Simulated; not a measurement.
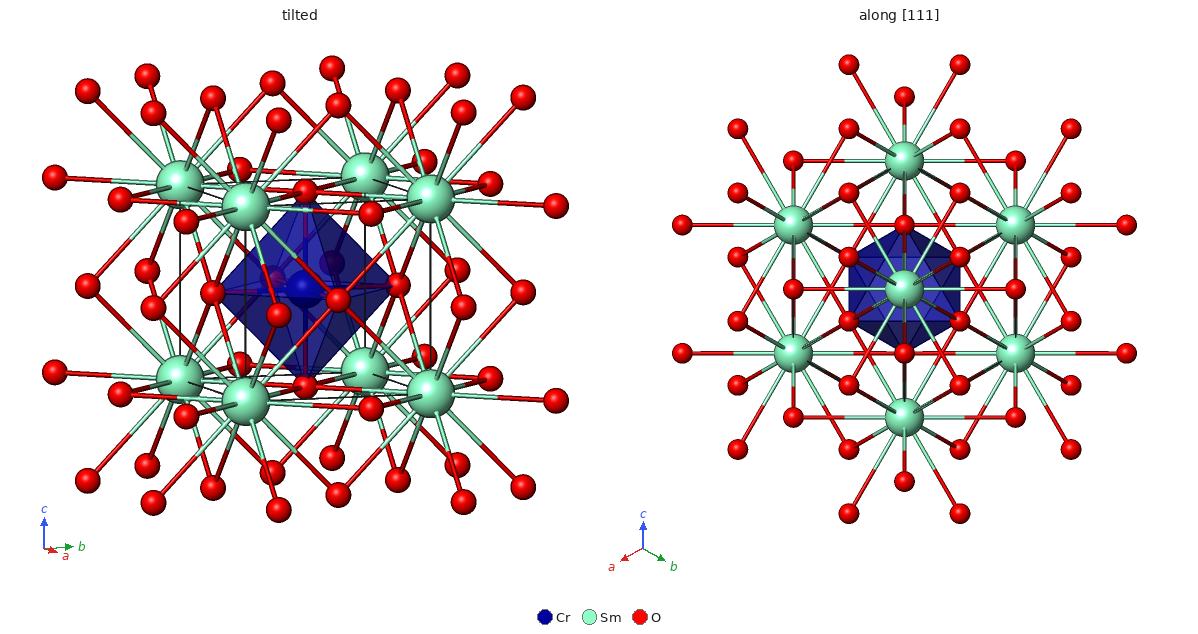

The crystal in a polyhedral representation, seen slightly off an axis and along [111]. The frame is the conventional unit cell; atoms at its boundary are shown with their periodic copies. A few atoms beyond the faces are included.

What is this?

The material is SmCrO₃. It is primitive cubic, space group Pm-3m (No. 221). Type of structure: cubic perovskite. The cell holds 5 atoms (1 Sm, 1 Cr, 3 O), Z = 1. The polyhedra are CrO6 octahedra; they share corners. Around each Cr lie six O in an octahedral arrangement. Sm bonds to twelve O in a cuboctahedral arrangement. O is coordinated by four Sm and two Cr in a distorted octahedral arrangement. The bonds build a three-dimensional framework.

Where the cell comes from: a structure as deposited in the Crystallography Open Database, scaled to 96.8 % of the listed volume. No relaxation was applied. It was run through an electronic-structure code as a DFT input.

Cost: the run behind this (5 atoms in its input) took 1.8 min of wall time on 2 threads (processor not recorded). The program was a development build.
